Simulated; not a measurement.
CoSn: field-gradient calculation

- system: CoSn (P6/mmm, 6 atoms in the cell)
- method: DFT, PBE, plane-wave PAW, default files, scalar-relativistic, spin-polarised

The structure derives from a Materials Project entry.

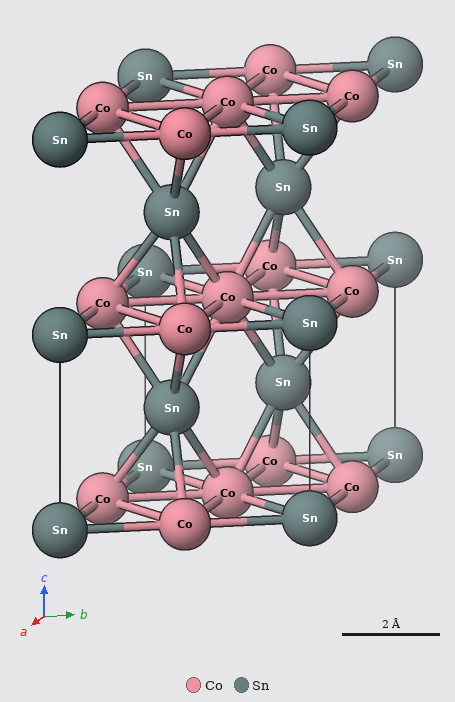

Fig. 1: The input geometry (ball-and-stick view of the cell of the calculation, repeated 1 × 1 × 2, seen slightly off an axis). Near neighbours in the crystal (not all of them lie inside the picture): Co has 4 Co at 2.62 Å and 6 Sn at 2.58 to 2.62 Å; Sn has 6 Co at 2.58 to 2.62 Å.

Input file:
```yaml
crystal:
  lattice:
    - [5.2460399276, 0.0, 0.0]
    - [-2.6230199638, 4.5432038466, 0.0]
    - [0.0, 0.0, 4.1875903]
  atoms:
    - { symbol: Co, position: [0.0, 0.5, 0.0], spin: 2.0 }
    - { symbol: Co, position: [0.5, 0.5, 0.0], spin: 2.0 }
    - { symbol: Co, position: [0.5, 0.0, 0.0], spin: 2.0 }
    - { symbol: Sn, position: [0.6666666667, 0.3333333333, 0.5] }
    - { symbol: Sn, position: [0.3333333333, 0.6666666667, 0.5] }
    - { symbol: Sn, position: [0.0, 0.0, 0.0] }
magnetization:
  spin_polarized: true
kpoints:
  mp_grid: { grid: [7, 7, 7] }
scf:
  occupations: { method: fermi_dirac, width: 0.05 }
hamiltonian:
  xc: pbe
  pseudopotentials: { kind: paw }
output:
  forces: true
  stress: true
  populations: true
  efg:
    quadrupole_moments_barn: { Co: 0.42, Sn: -0.132 }
    contact_densities: true
```

Hardware: 1 thread of Arm Neoverse V2, 24 GiB of memory available, shared host.

Launched with:
```bash
dft run input.yaml --threads 1 --pin off --max-ram 3072MiB --backend cpu --events-out ev --progress --plain --runs-dir out
```

Log:
```
Sn: output.efg is read without spin–orbit coupling, which moves field gradients at and beside such atoms by some per cent and up to a factor of two; PAW files take it under magnetization.noncollinear and magnetization.spin_orbit
Engine: dft, aarch64-unknown-linux-gnu
Pseudopotentials: kind: paw
Pseudopotential: Co, paw, valence charge 17, recommended cutoff 420 eV (normal), Co.paw
Pseudopotential: Sn, paw, valence charge 14, recommended cutoff 420 eV (normal), Sn.paw
Functional definition: PBE
  parameter kappa = 0.804
  parameter beta = 0.06672455060314922
  exchange = pbe_x(kappa = kappa, mu = beta*pi^2/3)
  correlation = pbe_c(beta = beta)
Crystal: 6 atoms, lattice volume = 99.806 Å³
Basis set: ecut = 420 eV, 1939 PW (Γ), exchange–correlation on 72×72×60 points (8 copies of the dense FFT grid, shifted against one another)
Bands: 60, of which v1, the nominal top of the filled ones, is band 47 counted from 1 (46 counted from 0)
Symmetry: 24 space group operations
Space group: P6/mmm (ITA 191), of the structure as read, at distance tolerance 4.6e-5 Å
Magnetic group: BNS 191.233 (UNI 1463), of the structure as read, at distance tolerance 4.6e-5 Å
k-points: 32 of 343
Non-local potential: Co, projectors of the file, l = 0: 3, l = 1: 2, l = 2: 3, l = 3: 1
Non-local potential: Sn, projectors of the file, l = 0: 2, l = 1: 2, l = 2: 2, l = 3: 2
PAW form: soft (Blöchl's): semilocal exchange-correlation on the pseudo side does not see the compensation charge
PAW one-centre angular grid: Co, 590 points (default); XC on 64 Gauss nodes
PAW one-centre angular grid: Sn, 590 points (default); XC on 64 Gauss nodes
Initial density: superposition of atomic densities (chi_scale 0.1, normalization cell)
Starting moments: Σ|m| = 6 μB on 3 of 6 sites
Initial wavefunctions: pseudopotential atomic-orbital guess
Functional: x = pbe(κ = 0.804, μ = 0.2195149727645171), c = pbe(β = 0.06672455060314922)
SCF iter   1: F=—  HF=-33447.740047 eV  |F-HF|=—  |Δ(HF+E_count)|=         —  Δρ=1.28e-1 (↑1.26e-1 ↓1.28e-1)  dr2=4.43e0  dr2_m=1.43e1  M=0.884 μB ∫|m|=1.345 μB  β_m=0.30  ethr=3.10e-3  ⟨swp⟩=6.9  Hψ=14952  notcnv=0  defer=36
Mixer restart at iter 1: flushing history
preconditioner: auto → Kerker (q_TF=auto, 2.696 Å⁻¹)  [metal: Δε(μ)=0.003 eV  Ē_g=15.293 eV  σ=0.050 eV  W_gap=0.01  n_scr=26 (ndim 8)  ℏωp=30.9 eV  f_vac=0.000  D(μ)=6.30/eV (n_scr^D=70)]
spin=Collinear: Kerker preconditioning applied to the charge; magnetization (m = ρ↑ − ρ↓) channel mixes plain (no charge-response kernel on spin).
SCF iter   2: F=—  HF=-33449.381251 eV  |F-HF|=—  |Δ(HF+E_count)|=    1.64e0  Δρ=1.15e-1 (↑9.26e-2 ↓1.15e-1)  dr2=4.81e0  dr2_m=9.59e0  M=0.436 μB ∫|m|=0.825 μB  β_m=0.53  ethr=3.10e-3  ⟨swp⟩=2.0  Hψ=4933  notcnv=0  defer=237
SCF iter   3: F=—  HF=-33452.641196 eV  |F-HF|=—  |Δ(HF+E_count)|=    3.26e0  Δρ=3.78e-2 (↑3.78e-2 ↓3.73e-2)  dr2=2.61e0  dr2_m=3.44e-3  M=0.013 μB ∫|m|=0.067 μB  β_m=0.51  ethr=3.10e-3  ⟨swp⟩=3.2  Hψ=8224  notcnv=0  defer=266
SCF iter   4: F=—  HF=-33451.687895 eV  |F-HF|=—  |Δ(HF+E_count)|=   9.53e-1  Δρ=1.77e-2 (↑1.77e-2 ↓9.57e-3)  dr2=9.74e-1  dr2_m=1.18e-1  M=-0.029 μB ∫|m|=0.036 μB  β_m=0.62  ethr=2.81e-3  ⟨swp⟩=2.2  Hψ=6028  notcnv=0  defer=283
SCF iter   5: F=—  HF=-33451.655381 eV  |F-HF|=—  |Δ(HF+E_count)|=   3.25e-2  Δρ=1.28e-2 (↑1.28e-2 ↓7.24e-3)  dr2=2.67e-1  dr2_m=6.75e-2  M=0.041 μB ∫|m|=0.096 μB  β_m=0.75  ethr=1.05e-3  ⟨swp⟩=2.0  Hψ=4673  notcnv=0  defer=277
SCF iter   6: F=—  HF=-33451.577884 eV  |F-HF|=—  |Δ(HF+E_count)|=   7.75e-2  Δρ=8.89e-3 (↑7.46e-3 ↓8.89e-3)  dr2=1.75e-1  dr2_m=5.59e-4  M=-0.005 μB ∫|m|=0.008 μB  β_m=0.87  ethr=2.87e-4  ⟨swp⟩=2.6  Hψ=5611  notcnv=0  defer=272
SCF iter   7: F=—  HF=-33451.581687 eV  |F-HF|=—  |Δ(HF+E_count)|=   3.80e-3  Δρ=2.62e-3 (↑1.53e-3 ↓2.62e-3)  dr2=6.32e-3  dr2_m=3.36e-3  M=-0.011 μB ∫|m|=0.023 μB  β_m=0.94  ethr=1.88e-4  ⟨swp⟩=2.0  Hψ=5519  notcnv=0  defer=278
SCF iter   8: F=—  HF=-33451.581721 eV  |F-HF|=—  |Δ(HF+E_count)|=   3.37e-5  Δρ=2.26e-3 (↑2.26e-3 ↓1.71e-3)  dr2=1.37e-2  dr2_m=7.52e-5  M=-0.002 μB ∫|m|=0.005 μB  β_m=0.94  ethr=6.80e-6  ⟨swp⟩=2.0  Hψ=7625  notcnv=0  defer=278
SCF iter   9: F=—  HF=-33451.581032 eV  |F-HF|=—  |Δ(HF+E_count)|=   6.89e-4  Δρ=3.95e-4 (↑2.48e-4 ↓3.95e-4)  dr2=5.16e-4  dr2_m=7.17e-6  M=-0.001 μB ∫|m|=0.001 μB  β_m=0.89  ethr=6.80e-6  ⟨swp⟩=2.0  Hψ=5466  notcnv=0  defer=278
SCF iter  10: F=—  HF=-33451.581063 eV  |F-HF|=—  |Δ(HF+E_count)|=   3.10e-5  Δρ=1.45e-4 (↑1.36e-4 ↓1.45e-4)  dr2=7.33e-5  dr2_m=3.52e-8  M=-0.000 μB ∫|m|=0.000 μB  β_m=0.94  ethr=5.55e-7  ⟨swp⟩=2.5  Hψ=5752  notcnv=0  defer=278
SCF iter  11: F=—  HF=-33451.581069 eV  |F-HF|=—  |Δ(HF+E_count)|=   6.13e-6  Δρ=4.18e-5 (↑4.18e-5 ↓3.61e-5)  dr2=5.85e-6  dr2_m=8.29e-9  M=-0.000 μB ∫|m|=0.000 μB  β_m=0.96  ethr=7.88e-8  ⟨swp⟩=2.0  Hψ=5091  notcnv=0  defer=278
SCF iter  12: F=—  HF=-33451.581069 eV  |F-HF|=—  |Δ(HF+E_count)|=   6.01e-7  Δρ=1.94e-5 (↑1.94e-5 ↓1.85e-5)  dr2=1.11e-6  dr2_m=2.45e-10  M=-0.000 μB ∫|m|=0.000 μB  β_m=0.86  ethr=6.29e-9  ⟨swp⟩=1.9  Hψ=4214  notcnv=0  defer=278
SCF iter  13: F=—  HF=-33451.581069 eV  |F-HF|=—  |Δ(HF+E_count)|=   3.71e-8  Δρ=5.02e-6 (↑5.02e-6 ↓4.94e-6)  dr2=8.48e-8  dr2_m=7.09e-12  M=0.000 μB ∫|m|=0.000 μB  β_m=0.93  ethr=1.20e-9  ⟨swp⟩=2.0  Hψ=4812  notcnv=0  defer=278
SCF iter  14: F=-33451.581069 eV  HF=-33451.581069 eV  |F-HF|=7.84e-9  |Δ(HF+E_count)|=   5.57e-9  Δρ=1.68e-6 (↑1.64e-6 ↓1.68e-6)  dr2=1.06e-8  dr2_m=5.86e-13  M=-0.000 μB ∫|m|=0.000 μB  ethr=9.12e-11  ⟨swp⟩=9.7  Hψ=15622  notcnv=0
SCF 1 converged in 14 iterations: F = -33451.581069 eV  dr2 = 1.06e-8
  greatest PAW one-centre occupation: 1.001 electrons in one spin orbital (limit 2), on the Co atom at site 0 (counted from 0), in its partial waves of l = 1
```

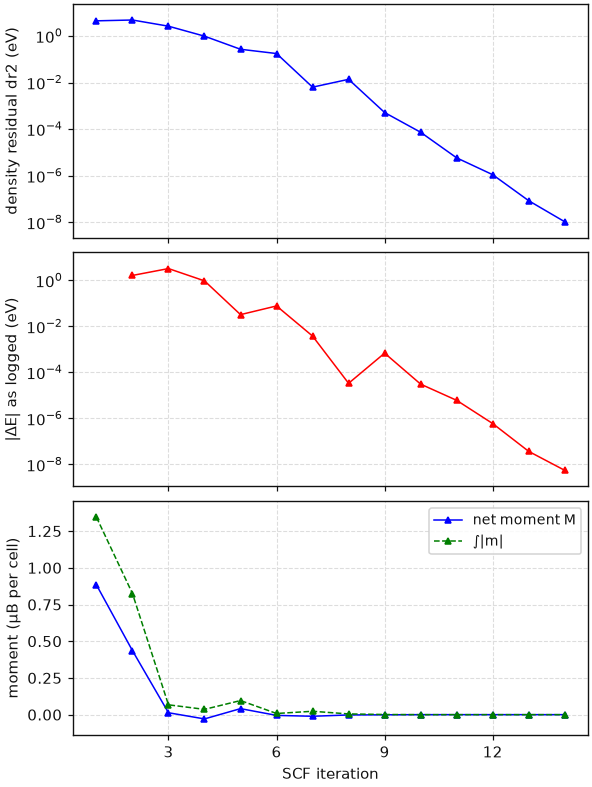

Fig. 2: Convergence of the self-consistent field: density residual dr2, size of the energy change and magnetic moment against the SCF iteration. The residual comes down, with one marked jump up, by a factor of about 2, at step 8. The net moment goes from 0.9 to 0.0 μB per cell, and ∫|m| falls to zero.

```
WARN: the starting moments were not kept: the SCF closed with an absolute magnetisation of 9.6e-7 μB, where they sum to 6 μB in size (3 sites). That is at most 0.1 of that sum. Measured as dr2_m measures the in/out step, that magnetisation stands 2.5e-13 eV from none, at or under the dr2_threshold of 1.0e-7 eV: it is no larger than a step whose dr2_m would equal this threshold. The system may hold no moment; this SCF shows only that its start led to no more than that. To try another start: raise the starting moments (crystal.atoms[].spin, magnetization.per_species, magnetization.initial_magnetization, or on a non-collinear deck that types none of these the spinor_matrix: blocks that start its atoms; where the total moment is fixed, keep their sum and leave initial_magnetization as it is; typed ones take the place of any that the run laid by itself, positive ones on a crystal's lanthanoids without a Hubbard term where scf.initial_density.shell_occupations: [] is typed) or, if the notice of its spin-set hold's release reads "site moments contracting" or "site moments show no strong build", lengthen the hold (scf.mixing.spin_hold: { on: { confirm: 4 } }). Each may lead to a state that holds a moment. A second SCF, from the converged charge density, with the starting moments and any scf.initial_density.shell_occupations laid on it anew, would have followed, and was not run: the deck does not ask for one (magnetization.retry_lost_moments is false, the default). To let it run, set magnetization.retry_lost_moments: true and run the deck again, where that key's refused combinations let it; where memory then withholds it, that run's warning says so.
SCF converged after 14 iterations
Magnetization: -0.0000 μB (46.5000 up, 46.5000 down)
Absolute magnetization: 0.0000 μB (∫|ρ↑−ρ↓|, with the PAW one-centre terms)
Spin contamination: 0.0000 ħ² per cell (⟨S²⟩ above its minimum at these occupations)
Per-site moments (μB) at R_I (Å): [(-1.3357904447660292e-7, 1.0659266089251702), (-1.3357904445148678e-7, 1.0659266089251704), (-1.3357904388731988e-7, 1.0659266089251704), (1.772974636359573e-8, 1.0659266089251702), (1.772974639428496e-8, 1.0659266089251704), (-1.854830236409222e-8, 1.0819957350711824)]
Free energy (F): -33451.581069 eV
Harris-Foulkes:  -33451.581069 eV  (|F-HF|=7.84e-9)
Internal energy: -33451.555827 eV  (E = F + TS)
E sigma→0 (E₀):  -33451.568448 eV
Entropy (-TS):   -0.025242 eV (-4.207 meV/atom)
Fermi energy:    15.201606 eV
--- Per-component energies (eV) ---
  E_band       = -947.190452
  E_kinetic    = 1935.517105
  E_local      = -13282.686331  (includes V_loc(G=0)·N_el)
  E_nonlocal   = 1282.169012
  E_hartree    = 6294.352532
  E_xc         = -1625.585764
  E_vxc        = -906.080054  (∫ρ·V_xc dr)
  E_paw        = -16973.886353  (= ΣΔE_a)
  E_vpaw       = -2564.828146  (= ΣTr[D̂ρ^β])
  E_aug_tail   = 0.000217  (compensation charges beyond the density's cutoff)
  E_ewald      = -11081.436245
  E_smearing   = -0.025242  (= −TS)
  E_closure    = 0.000000  (closes the sum)
  Σ components = -33451.581069   (vs F -33451.581069, Δ=0.00e0)
--- Forces (eV/Å), atoms counted from 1 ---
  atom   1  Co     0.00000000    -0.00000000     0.00000000
  atom   2  Co     0.00000000     0.00000000     0.00000000
  atom   3  Co     0.00000000     0.00000000     0.00000000
  atom   4  Sn     0.00000000     0.00000000    -0.00000000
  atom   5  Sn    -0.00000000    -0.00000000     0.00000000
  atom   6  Sn    -0.00000000    -0.00000000     0.00000000
  max |Σ_I F_I| component: 9.25e-18 eV/Å
--- Stress (GPa, compression-positive) ---
        3.944692       0.000000      -0.000000
        0.000000       3.944692      -0.000000
       -0.000000      -0.000000       4.256070
  P = ⅓ Tr σ = 4.0485 GPa (40.485 kbar)
--- PAW observables at the nuclei: V_zz in 10²¹ V/m², potentials from the cell's mean, atoms counted from 1 ---
  atom   1  Co V_zz =    +3.253130   η = 0.5592   by run symmetry: allowed   C_q = +33.0373 MHz
            electrostatic potential = -3391.924706 V   contact ρ = 114685.136356 e/Å³   contact ρ_s (e/Å³): all electrons -0.000001, valence -0.000001
  atom   2  Co V_zz =    +3.253130   η = 0.5592   by run symmetry: allowed   C_q = +33.0373 MHz
            electrostatic potential = -3391.924706 V   contact ρ = 114685.136356 e/Å³   contact ρ_s (e/Å³): all electrons -0.000001, valence -0.000001
  atom   3  Co V_zz =    +3.253130   η = 0.5592   by run symmetry: allowed   C_q = +33.0373 MHz
            electrostatic potential = -3391.924706 V   contact ρ = 114685.136356 e/Å³   contact ρ_s (e/Å³): all electrons -0.000000, valence -0.000001
  atom   4  Sn V_zz =   -23.810683   η = 0.0000   by run symmetry: allowed   C_q = +75.9976 MHz
            electrostatic potential = -8178.885291 V   contact ρ = 1236346.523109 e/Å³   contact ρ_s (e/Å³): all electrons +0.000002, valence +0.000002
  atom   5  Sn V_zz =   -23.810683   η = 0.0000   by run symmetry: allowed   C_q = +75.9976 MHz
            electrostatic potential = -8178.885291 V   contact ρ = 1236346.523109 e/Å³   contact ρ_s (e/Å³): all electrons +0.000002, valence +0.000002
  atom   6  Sn V_zz =   +45.963166   η = 0.0000   by run symmetry: allowed   C_q = -146.7027 MHz
            electrostatic potential = -8178.699221 V   contact ρ = 1236364.178286 e/Å³   contact ρ_s (e/Å³): all electrons +0.000001, valence +0.000001
--- Band table (eV; the first three rows and the last of 64) ---
  k-point 0 ↑: bands = ["-79.2027", "-79.1882", "-79.1882", "-42.6017", "-42.5686", "-42.5538", "-42.5538", "-42.5198", "-42.5198", "-42.4498", "-42.4498", "-42.4380", "-6.3511", "-6.2485", "-6.2485", "-6.2433", "-6.2433", "-6.1663", "-6.1492", "-6.1492", "-6.1228", "-6.1228", "-6.0905", "-6.0905", "-6.0540", "-6.0540", "-6.0024", "3.6436", "8.3636", "9.9237", "11.0149", "11.0149", "11.7100", "12.1125", "12.4880", "12.4880", "12.5761", "13.1246", "13.1246", "13.5373", "13.5373", "14.6951", "14.7110", "14.7110", "14.7466", "14.7466", "15.6936", "15.8159", "16.5700", "16.5700", "18.1329", "18.8422", "20.3704", "20.3704", "21.1828", "21.7714", "21.7714", "22.1291", "23.9689", "23.9689"]
  k-point 1 ↑: bands = ["-79.2027", "-79.1882", "-79.1882", "-42.6016", "-42.5687", "-42.5538", "-42.5538", "-42.5198", "-42.5198", "-42.4498", "-42.4498", "-42.4380", "-6.3474", "-6.2475", "-6.2475", "-6.2461", "-6.2461", "-6.1615", "-6.1615", "-6.1609", "-6.1197", "-6.1197", "-6.0826", "-6.0826", "-6.0539", "-6.0539", "-6.0009", "3.8241", "8.2078", "9.8010", "11.2131", "11.2131", "11.2959", "11.9780", "12.5256", "12.5256", "12.9243", "13.1235", "13.1235", "13.5638", "13.5638", "14.6845", "14.7127", "14.7127", "14.7286", "14.7286", "15.6937", "15.7975", "16.2898", "16.2898", "18.1621", "19.1209", "19.5045", "19.8607", "19.8607", "20.7929", "20.7929", "24.0936", "25.2705", "25.2705"]
  k-point 2 ↑: bands = ["-79.2026", "-79.1883", "-79.1883", "-42.6014", "-42.5691", "-42.5538", "-42.5538", "-42.5199", "-42.5199", "-42.4498", "-42.4498", "-42.4380", "-6.3390", "-6.2521", "-6.2521", "-6.2454", "-6.2454", "-6.1831", "-6.1831", "-6.1486", "-6.1122", "-6.1122", "-6.0708", "-6.0708", "-6.0544", "-6.0544", "-5.9974", "4.3546", "7.5471", "9.5899", "10.5795", "11.7795", "11.7795", "12.5908", "12.5996", "12.5996", "13.0897", "13.1174", "13.1174", "13.6521", "13.6521", "14.6610", "14.6905", "14.6905", "14.7120", "14.7120", "15.4718", "15.4718", "15.5272", "15.6940", "17.2563", "17.8037", "18.9530", "18.9530", "19.8434", "19.8434", "21.4194", "26.2143", "26.2143", "26.6057"]
  k-point 31 ↓: bands = ["-79.1967", "-79.1941", "-79.1883", "-42.5630", "-42.5601", "-42.5558", "-42.5538", "-42.5356", "-42.4869", "-42.4852", "-42.4613", "-42.4549", "-6.3409", "-6.3262", "-6.2599", "-6.2382", "-6.2254", "-6.2110", "-6.1847", "-6.1297", "-6.1182", "-6.0823", "-6.0626", "-6.0412", "-6.0250", "-6.0223", "-6.0089", "6.6396", "7.3334", "7.5507", "9.5002", "10.1561", "10.2821", "12.4414", "12.5910", "12.8392", "13.1940", "13.2993", "13.6188", "13.8197", "14.0537", "14.1741", "14.2013", "14.5582", "14.5706", "14.5876", "14.7877", "15.0262", "16.3456", "17.5639", "18.6185", "18.7816", "19.3708", "20.6313", "22.1750", "23.5532", "24.3989", "24.5367", "25.1911", "25.7488"]
--- Löwdin populations: 6 sites ---
  site symbol       q [e]    m [muB]
     0     Co     16.6713    -0.0000
     1     Co     16.6713    -0.0000
     2     Co     16.6713    -0.0000
     3     Sn     14.1498     0.0000
     4     Sn     14.1498     0.0000
     5     Sn     14.1022    -0.0000
  spilling = 0.006284 (of n_electrons = 93.000000)
```

Summary:

```json
{"quantity": "outcome", "value": "converged"}
{"quantity": "space group (tolerance 0.01 Å)", "value": "P6/mmm (191)"}
{"quantity": "electrons treated", "value": "93"}
{"quantity": "free energy", "value": "−33451.5811 eV"}
{"quantity": "Fermi energy", "value": "15.202 eV"}
{"quantity": "net moment of the cell", "value": "0.00 μB"}
{"quantity": "integrated absolute moment", "value": "0.00 μB"}
{"quantity": "pressure", "value": "4.05 GPa"}
{"quantity": "field gradient V_zz (10²¹ V/m²)", "value": "Co 3.25, Co 3.25, Co 3.25, Sn −23.81, Sn −23.81, Sn 45.96"}
{"quantity": "largest force (length of the vector)", "value": "under 0.001 eV/Å"}
{"quantity": "wall time", "value": "42 s"}
{"quantity": "peak memory", "value": "0.62 GiB"}
```

Notes:

Warnings of the run: the field gradients leave out spin–orbit coupling; some starting moments were not kept.
